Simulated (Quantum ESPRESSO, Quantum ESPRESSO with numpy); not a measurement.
## PbS (Galena): gap against imposed strain, fitted and tested on a withheld row

The database entry behind the starting cell differs from later determinations by our own check (about 0.1 % short), so it need not match the best structure at ambient conditions.

System: PbS (Galena), 1 Pb and 1 S in the cell. From the study “PbS (Galena) under uniaxial strain along [110]”.

Method: DFT PBE, scalar-relativistic, plane waves, SSSP efficiency pseudopotentials (Quantum ESPRESSO 7.5). Settings shared by all rows: cutoff 45 Ry, 8×8×8 k-mesh. Under compression the gap changes by -85 meV for each per cent of compression (line through 5 points, worst residual 1 meV). Under tension the gap changes by -55 meV for each per cent of tension (line through 5 points, worst residual 1 meV). Semilocal functionals usually give gaps that are too small, and light masses that are too light along with them. Spin–orbit coupling is left out, which can shift and split bands of the heavier elements.

Strain along [110] imposed, the two axes across it free; first free axis [1-10], second [001].

The table, with one value held back:

| imposed strain | gap (eV) |
| --- | --- |
| -0.02 | ? |
| -0.015 | 0.3797 |
| -0.01 | 0.4229 |
| -0.005 | 0.4647 |
| 0 | 0.5049 |
| 0.005 | 0.4782 |
| 0.01 | 0.4508 |
| 0.015 | 0.4230 |
| 0.02 | 0.3948 |

**Question.** Fit the rows given and predict the gap at imposed strain = -0.02.

**Law.** Strain of this kind splits degenerate edges, and another branch bounds the gap on each side of zero, so two straight lines meet in a kink at x = 0, where x is the imposed strain. In symbols, E_g = c0 + c1 min(x, 0) + c2 max(x, 0), with gap in eV.

**Fit.** Least squares on 8 rows gives c0 = 0.505832, c1 = 8.36273 and c2 = -5.53545.

| imposed strain | computed | fit | computed − fit |
| --- | --- | --- | --- |
| -0.015 | 0.3797 | 0.38039 | -0.00069 |
| -0.01 | 0.4229 | 0.42220 | 0.00070 |
| -0.005 | 0.4647 | 0.46402 | 0.00068 |
| 0 | 0.5049 | 0.50583 | -0.00093 |
| 0.005 | 0.4782 | 0.47815 | 0.00005 |
| 0.01 | 0.4508 | 0.45048 | 0.00032 |
| 0.015 | 0.4230 | 0.42280 | 0.00020 |
| 0.02 | 0.3948 | 0.39512 | -0.00032 |

The gap moves by -83.6 meV for each per cent of compression and by -55.4 meV for each per cent of tension.

**Prediction.** At imposed strain = -0.02 the law predicts 0.33858 eV. The computed value is 0.3352 eV, 0.00338 below the prediction (1.0 % of it). The row lies beyond the fitted rows, so this is an extrapolation. The miss is 6 times the rms residual of the fit, 0.00056.

So the prediction fails: the law follows the fitted rows but not this one.

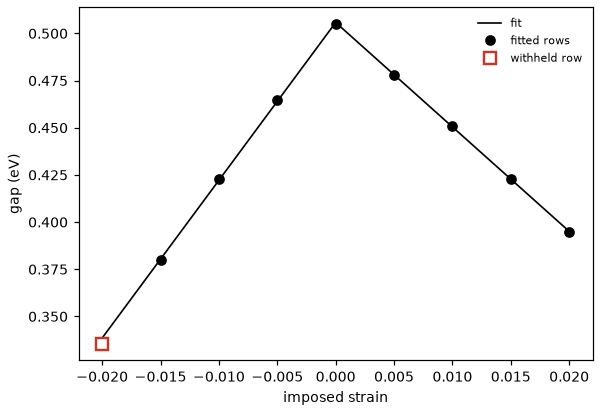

The rows, the fitted law and the withheld row.

Wall times in the study that this comes from, which may hold more runs than are used here (Quantum ESPRESSO's pw.x, PBE, PbS, 2 atoms, cutoff 45 Ry), all on 4 MPI ranks of Intel Xeon Platinum 8375C at 2.90GHz (Ice Lake), shared host:

| run | k-mesh | dense mesh | runs | wall time |
| --- | --- | --- | --- | --- |
| SCF | 6×6×6 | – | 1 | 6.8 s |
| cell relaxation | 8×8×8 | – | 1 | 91 s |
| SCF | 8×8×8 | – | 20 | 11 to 32 s each |
| states at fixed density | 14×14×14 | 14×14×14 | 1 | 20 s |
| bands at fixed density | – | – | 18 | 11 to 53 s each |
| states at fixed density | 8×8×8 | 8×8×8 | 8 | 18 to 27 s each |

Each time is that of one step. Some steps read the files of earlier runs, which need not all be listed here.

[Hosts, paths, dates, database ids (printed as entryN), source tags and the programs' standing remarks are cut or masked in the printed files.]
